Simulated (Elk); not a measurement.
## Bands of MnSb in the lowest magnetic state tried

Wanted: the exchange-split electronic structure of MnSb.

Main program and level: Elk 11.2.3 (patched build); PBE; all-electron APW+lo, Dirac cores, scalar-relativistic bands.

The database entry behind the starting cell differs from later determinations by our own check (a about 0.5 % long), so it need not match the best structure at ambient conditions.

## (1) The structure

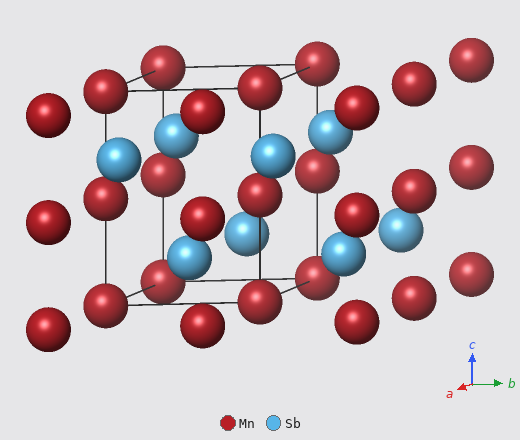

Start, viewed slightly off an axis; manganese red, antimony blue. 2×2×1 cells are drawn. Some periodic images of atoms are drawn too.

## (2) Ground-state run

Bands and densities of states are read from a converged potential, so the magnetic state comes first.

This is the lowest of the starts that converged (ferro ++).

The last three numbers of an atom's line are a seed field in its sphere. It points against the wanted moment and shrinks by the factor reducebf each loop.

Contents of elk.in:

```
tasks
  0
  33
  73

xctype
  20

reducebf
  0.5

epsengy
  1e-05

maxscl
  100

rgkmax
  7.0

nempty
  12

swidth
  0.003

lmaxi
  3

spinpol
  .true.

sppath
  './'

avec
  7.84236341720 0.00000000000 0.00000000000
  -3.92118170860 6.79168594499 0.00000000000
  0.00000000000 0.00000000000 10.92261700034

atoms
  2
  'Mn.in'
  2
  0.0000000000 0.0000000000 0.0000000000   0.000000 0.000000 -0.262500
  0.0000000000 0.0000000000 0.5000000000   0.000000 0.000000 -0.262500
  'Sb.in'
  2
  0.3333333333 0.6666666667 0.2500000000   0.000000 0.000000 0.000000
  0.6666666667 0.3333333333 0.7500000000   0.000000 0.000000 0.000000

ngridk
  8 8 4

plot3d
  0 0 0
  1 0 0
  0 1 0
  0 0 1
  21 21 29
```

The run is started by

```sh
> OMP_NUM_THREADS=4 elk
```

Numbers of over 12 decimals in the logs are rounded to 6 here.

The log of the run:

```text
Warning(gndstate): core states of species 2 leak from the muffin-tin :   0.7878469049E-03

--- INFO.OUT ---
┌─────────────────────────┐
│ Elk code version 11.2.3 │
└─────────────────────────┘

All units are atomic (Hartree, Bohr, etc.)

┌─────────────────────────────────────────────────┐
│ Ground-state run starting from atomic densities │
└─────────────────────────────────────────────────┘

Lattice vectors :
   7.842363417       0.000000000       0.000000000
  -3.921181709       6.791685945       0.000000000
   0.000000000       0.000000000       10.92261700

Species : 1 (Mn)
 parameters loaded from : Mn.in
 name : manganese
 nuclear charge    :   -25.00000000
 electronic charge :    25.00000000
 atomic mass :    100145.9370
 muffin-tin radius :    2.400000000
 number of radial points in muffin-tin :    993
 inner part over the whole radius :   0.9953723401E-02
 number on inner part of muffin-tin    :    700
 approximate nuclear radius :   0.7074591925E-04
 number of mesh points to nuclear radius :    330
 atomic positions (lattice), magnetic fields (Cartesian) :
  1 :   0.00000000  0.00000000  0.00000000    0.00000000  0.00000000 -0.26250000
  2 :   0.00000000  0.00000000  0.50000000    0.00000000  0.00000000 -0.26250000

Species : 2 (Sb)
 parameters loaded from : Sb.in
 name : antimony
 nuclear charge    :   -51.00000000
 electronic charge :    51.00000000
 atomic mass :    221954.9021
 muffin-tin radius :    2.600000000
 number of radial points in muffin-tin :   1193
 inner part over the whole radius :   0.9886087340E-02
 number on inner part of muffin-tin    :    850
 approximate nuclear radius :   0.8886795689E-04
 number of mesh points to nuclear radius :    429
 atomic positions (lattice), magnetic fields (Cartesian) :
  1 :   0.33333333 -0.33333333  0.25000000    0.00000000  0.00000000  0.00000000
  2 :  -0.33333333  0.33333333 -0.25000000    0.00000000  0.00000000  0.00000000

Total number of atoms per unit cell :    4
Total muffin-tin volume :    263.0560249
 ratio of muffin-tin to unit cell volume :   0.4521650477

Spin treatment :
 spin-polarised
 global magnetic field (Cartesian) :    0.000000000       0.000000000       0.000000000
 collinear magnetisation in z-direction

Number of Bravais lattice symmetries :   24
Number of crystal symmetries         :   24
Crystal has inversion symmetry
Real symmetric eigensolver will be used

k-point grid :      8     8     4
k-point offset :    0.000000000       0.000000000       0.000000000
k-point set is reduced with full crystal symmetry group
Total number of k-points :       30

Muffin-tin radius times maximum |G+k| :    7.000000000
 using average radius
Maximum |G+k| for APW functions       :    2.800000000
Maximum (1/2)|G+k|²                   :    3.920000000
Maximum |G| for potential and density :    12.00000000
Constant for pseudocharge density :    8
 order of it for each species :   15  15
 order of it for pair densities of each species (exact exchange by exxq0 0: 15) :    9  11
Radial integration step length :    1

G-vector grid sizes :     30    30    42
Number of G-vectors :    16943

Maximum angular momentum used for
 APW functions            :    8
 outer part of muffin-tin :    6
 inner part of muffin-tin :    3

Number of empty states         :     48
Total number of valence states :    158
Total number of core states    :     92

Third-order local-orbitals added for an l without core states : T
Total number of local-orbitals :     76

Exchange-correlation functional :     20     0     0
 Perdew-Burke-Ernzerhof, Phys. Rev. Lett. 77, 3865 (1996)
 gradient requirement :    1
 generalised gradient approximation (GGA)

Smearing type :    3
 Fermi-Dirac
Smearing width :   0.3000000000E-02
Effective electronic temperature (K) :    947.3250744

Mixing type :    3
 Broyden mixing, J. Phys. A: Math. Gen. 17, L317 (1984)

Kohn-Sham potential initialised from atomic data

┌──────────────────────────────┐
│ Self-consistent loop started │
└──────────────────────────────┘

┌─────────────────┐
│ Loop number : 1 │
└─────────────────┘

Energies :
 Fermi                       :     0.111503
 sum of occupied eigenvalues :     -9214.4725765079
 electron kinetic            :      16032.110627058
 core electron kinetic       :      15497.264490274
 Coulomb                     :     -30870.589981773
 Coulomb potential           :     -24645.254636771
 nuclear-nuclear             :     -1665.7412944903
 electron-nuclear            :     -33804.041950885
 Hartree                     :      4599.1932636020
 Madelung                    :     -18547.962663388
 xc potential                :     -601.06759027112
 xc effective B-field        :    -0.287154
 external B-field            :      0.000000
 exchange                    :     -438.92889759044
 correlation                 :     -7.796144
 electron entropic           :    -0.35595608702013E-02
 total energy                :     -15285.207955487
 (external B-field energy excluded from total)

Density of states at Fermi energy :    119.1225205
 (states/Hartree/unit cell)

Estimated indirect band gap :   0.3790903942E-03
 from k-point 4 to k-point 21
Estimated direct band gap   :   0.2771569682E-02
 at k-point 22

Charges :
 core                        :    92.00000000
 valence                     :    60.00000000
 interstitial                :    6.132541360
 muffin-tins (core leakage)
  species : 1 (Mn)
   atom 1                    :    24.27683436     ( -0.2246776258E-06)
   atom 2                    :    24.27683436     ( -0.2246776258E-06)
  species : 2 (Sb)
   atom 1                    :    48.65689496     (  0.8170622661E-03)
   atom 2                    :    48.65689496     (  0.8170622661E-03)
 total in muffin-tins        :    145.8674586
 total calculated charge     :    151.9972765
 total charge                :    152.0000000
 error                       :   0.2723494591E-02

Moments :
 interstitial                :   0.2829504381E-01
 muffin-tins
  species : 1 (Mn)
   atom 1                    :    2.768033242
   atom 2                    :    2.768033242
  species : 2 (Sb)
   atom 1                    :  -0.1009264498
   atom 2                    :  -0.1009264498
 total in muffin-tins        :    5.334213585
 total moment                :    5.362508629

[... earlier loops left out ...]

┌──────────────────┐
│ Loop number : 20 │
└──────────────────┘

Energies :
 Fermi                       :     0.257321
 sum of occupied eigenvalues :     -9198.3444344226
 electron kinetic            :      16029.231199089
 core electron kinetic       :      15496.674219070
 Coulomb                     :     -30867.594030895
 Coulomb potential           :     -24645.987824038
 nuclear-nuclear             :     -1665.7412944903
 electron-nuclear            :     -33796.761032287
 Hartree                     :      4594.9082958820
 Madelung                    :     -18544.600118876
 xc potential                :     -581.14629745408
 xc effective B-field        :    -0.441512
 external B-field            :      0.000000
 exchange                    :     -438.42731713960
 correlation                 :     -7.781721
 electron entropic           :    -0.15815402911070E-02
 total energy                :     -15284.573451448
 (external B-field energy excluded from total)

Density of states at Fermi energy :    52.16818946
 (states/Hartree/unit cell)

Estimated indirect band gap :   0.7538070042E-03
 from k-point 20 to k-point 1
Estimated direct band gap   :   0.7582078213E-02
 at k-point 17

Charges :
 core                        :    92.00000000
 valence                     :    60.00000000
 interstitial                :    6.449879727
 muffin-tins (core leakage)
  species : 1 (Mn)
   atom 1                    :    23.70222705     ( -0.2246772226E-06)
   atom 2                    :    23.70222705     ( -0.2246772226E-06)
  species : 2 (Sb)
   atom 1                    :    49.07283309     (  0.7878469049E-03)
   atom 2                    :    49.07283309     (  0.7878469049E-03)
 total in muffin-tins        :    145.5501203
 total calculated charge     :    151.9973473
 total charge                :    152.0000000
 error                       :   0.2652669122E-02

Moments :
 interstitial                :   0.1813944877
 muffin-tins
  species : 1 (Mn)
   atom 1                    :    3.419386991
   atom 2                    :    3.419386991
  species : 2 (Sb)
   atom 1                    :  -0.1554961388
   atom 2                    :  -0.1554961388
 total in muffin-tins        :    6.527781704
 total moment                :    6.709176192

┌──────────────────────────────┐
│ Self-consistent loop stopped │
└──────────────────────────────┘

Warning : core states of species 2 leak from the muffin-tin :   0.7878469049E-03

Wrote STATE.OUT
```

The job ended after 2.8 min (4 threads of Arm Neoverse V1, shared host; peak memory 0.47 GiB).

Spin moment in the muffin-tin sphere by atom:

```csv
atom,spin moment in the muffin-tin sphere (μB)
Mn1,3.42
Mn2,3.42
Sb3,-0.16
Sb4,-0.16
```

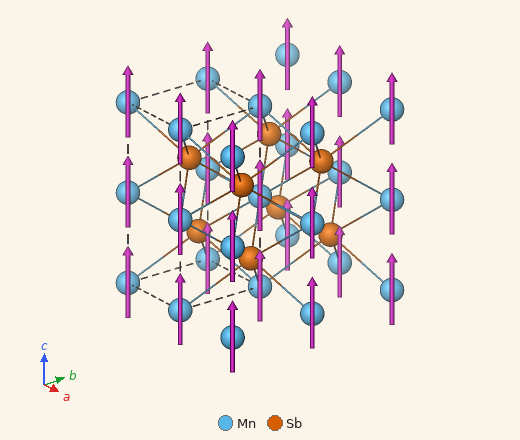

Spin moment in the muffin-tin sphere as arrows, the longest 3.42 μB. Up and down stand for the sign. Arrows give size and sign along the axis of quantisation, drawn up and down the page. Bonds to atoms that aren't drawn are left out. 2×2×1 cells are drawn. Some periodic images of atoms are drawn too.

This step gave:

```
density of states at the Fermi level : 1.917 states/eV/cell
moment between the spheres           : 0.1814 μB
magnetization                        : 6.709 μB
final state                          : ferromagnetic
```

## (3) Levels along a path and on the mesh

The potential is kept. Point names follow a standard table for this cell's lattice and can differ from other conventions. The density of states is interpolated from the levels on the mesh (so its value at the Fermi level can differ from the smeared one of the ground-state run), and the bands are solved anew along a path of special points.

Contents of elk.in:

```
tasks
  10
  20
  15

xctype
  20

reducebf
  0.5

epsengy
  1e-05

maxscl
  100

rgkmax
  7.0

nempty
  12

swidth
  0.003

lmaxi
  3

spinpol
  .true.

sppath
  './'

avec
  7.84236341720 0.00000000000 0.00000000000
  -3.92118170860 6.79168594499 0.00000000000
  0.00000000000 0.00000000000 10.92261700034

atoms
  2
  'Mn.in'
  2
  0.0000000000 0.0000000000 0.0000000000   0.000000 0.000000 -0.000262
  0.0000000000 0.0000000000 0.5000000000   0.000000 0.000000 -0.000262
  'Sb.in'
  2
  0.3333333333 0.6666666667 0.2500000000   0.000000 0.000000 0.000000
  0.6666666667 0.3333333333 0.7500000000   0.000000 0.000000 0.000000

ngridk
  8 8 4

wplot
  300 60 1
  -0.35000 0.25000

plot1d
  7 84
  0.00000000 0.00000000 0.00000000
  0.50000000 0.00000000 0.00000000
  0.33333333 0.33333333 0.00000000
  0.00000000 0.00000000 0.00000000
  0.00000000 0.00000000 0.50000000
  0.50000000 0.00000000 0.50000000
  0.33333333 0.33333333 0.50000000
```

The run is started by

```sh
> OMP_NUM_THREADS=4 elk
```

The log of the run:

```text
┌─────────────────────────────────┐
│ Elk code version 11.2.3 started │
└─────────────────────────────────┘

Info(readinput): the functional depends on the density's gradient
 muffin-tin radial points multiplied by    2.00000
 (not where nrmtscf is given)

┌───────────────────┐
│ Current task : 10 │
└───────────────────┘

Info(writedos):
 Total density of states written to TDOS.OUT

 Partial density of states written to PDOS_Sss_Aaaaa.OUT
 for all species and atoms

 Spin-quantisation axis :    0.000000000       0.000000000       1.000000000

 Eigenvalues of a random matrix symmetrised with the site
 symmetries in the Yₗₘ basis written to ELMIREP.OUT for all
 species and atoms. Degenerate eigenvalues correspond to
 irreducible representations of each site symmetry group

 Interstitial density of states written to IDOS.OUT

 Fermi energy is at zero in plots

 DOS units are states/Hartree/unit cell

┌───────────────────┐
│ Current task : 20 │
└───────────────────┘

Info(bandstr):
 Band structure plot written to BAND.OUT

 Fermi energy is at zero in plot

 Vertex location lines written to BANDLINES.OUT

┌───────────────────┐
│ Current task : 15 │
└───────────────────┘

Info(writelsj):
 muffin-tin L, S and J expectation values written to LSJ.OUT

┌──────────────────┐
│ Elk code stopped │
└──────────────────┘
```

It took 73 s on 4 threads; peak memory 0.67 GiB.

The electronic bands at the labelled points (eV, zero at the Fermi level; # counts the bands kept):

```csv
point,#13,#14,#15,#16,#29,#30,#31,#32
Γ,0.45,0.45,2.25,2.25,0.01,0.01,0.31,0.31
M,-1.86,-1.85,-0.87,0.69,-2.14,-2.01,-1.02,0.53
K,-1.85,-0.74,-0.74,0.13,-2.33,-1.98,-0.16,0.65
Γ,0.45,0.45,2.25,2.25,0.01,0.01,0.31,0.31
A,-0.63,1.71,1.71,1.71,-1.62,-1.62,0.54,0.54
L,-2.18,0.11,0.11,1.13,-1.56,-1.56,0.32,0.32
H,-1.74,-1.72,-1.72,3.00,-1.24,-1.24,0.47,0.47
```

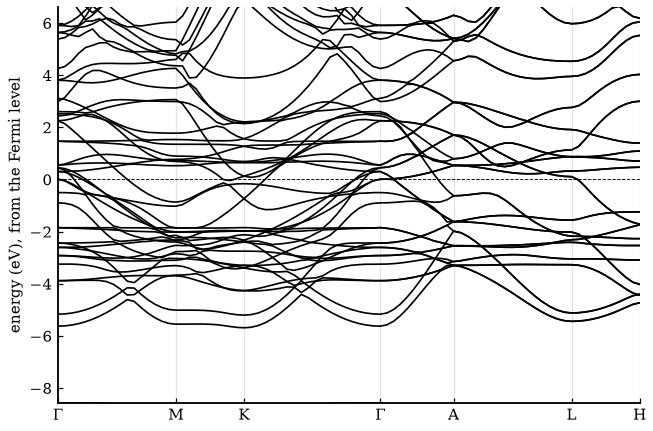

Electronic bands along the path.

The density of states has structure finer than the step of the table below, so its rows give means over 1 eV, whole bins alone (the curve runs from -9.52 to 6.75 eV). Peaks (eV: height): up -3.5: 3.68, -3.0: 6.30, -2.4: 7.31, -2.0: 4.17; down -1.4: 3.54, 0.8: 6.79, 1.5: 4.54, 2.0: 3.71; Mn1 d up -2.9: 2.08, -2.4: 3.09, -2.0: 1.82; Mn1 d down -1.4: 0.649, 0.8: 2.77, 1.5: 1.93, 2.0: 1.31; Sb3 p up -3.6: 0.284, -2.9: 0.311, 1.3: 0.234, 2.3: 0.264.

Density of states against energy, zero at the Fermi level; means over each step; values in states/eV/cell:

```csv
energy (eV),up,down,Mn1 d up,Mn1 d down,Sb3 p up,Sb3 p down
-9,1.05,0.992,0.0233,0.0135,0.00308,0.00278
-8,2.0e-4,0,0,0,0,0
-7,0,0,0,0,0,0
-6,0.0370,0,0.00200,0,0.00439,0
-5,1.22,0.656,0.0982,0.0144,0.150,0.0968
-4,1.87,1.03,0.416,0.0383,0.173,0.164
-3,4.35,1.15,1.50,0.0739,0.199,0.187
-2,3.85,1.98,1.61,0.265,0.0613,0.318
-1,1.44,1.29,0.429,0.273,0.0971,0.147
0,1.05,1.47,0.220,0.544,0.111,0.0187
1,1.04,4.35,0.151,1.76,0.150,0.0501
2,1.10,2.21,0.136,0.815,0.209,0.0836
3,0.207,1.73,0.0145,0.454,0.0178,0.177
4,1.03,0.325,0.0441,0.0516,0.0600,0.0252
5,0.833,1.31,0.0326,0.117,0.0564,0.0627
6,1.42,1.05,0.0415,0.0698,0.0701,0.0526
```

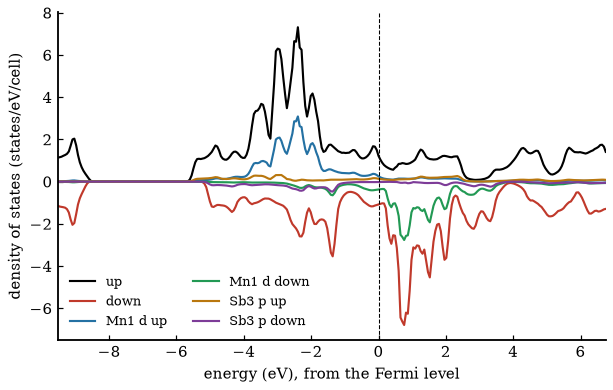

Density of states against energy. Down spins are drawn negative.

## (4) Outcome

```
state          : ferromagnetic
largest moment : 3.42 μB
```

What this shows: Right at the Fermi level (the table gives means over its steps) the density of states is 1.2 states/eV a cell for spin up and 1.1 for spin down. Within the window shown, the centres of the Mn1 d states of the two spins lie 3.0 eV apart, a rough measure of the splitting of the spins. The state is the lowest of the starts that converged. These are Kohn–Sham levels without spin–orbit coupling.

[Logs and program files are shortened in this print: banners, set-up blocks, solver, clock and traceback lines can be left out without a mark of their own.]

[Logs are printed without paths, hosts, clocks, repeated set-up lines and the standing remarks that a program may print on its own settings, such as how far it seeks lower states.]

[Hosts, paths, dates, database ids (printed as entryN), source tags and the programs' standing remarks are cut or masked in the printed files.]

[Where a cell is said to come from a database of computed structures, the database is the Materials Project.]
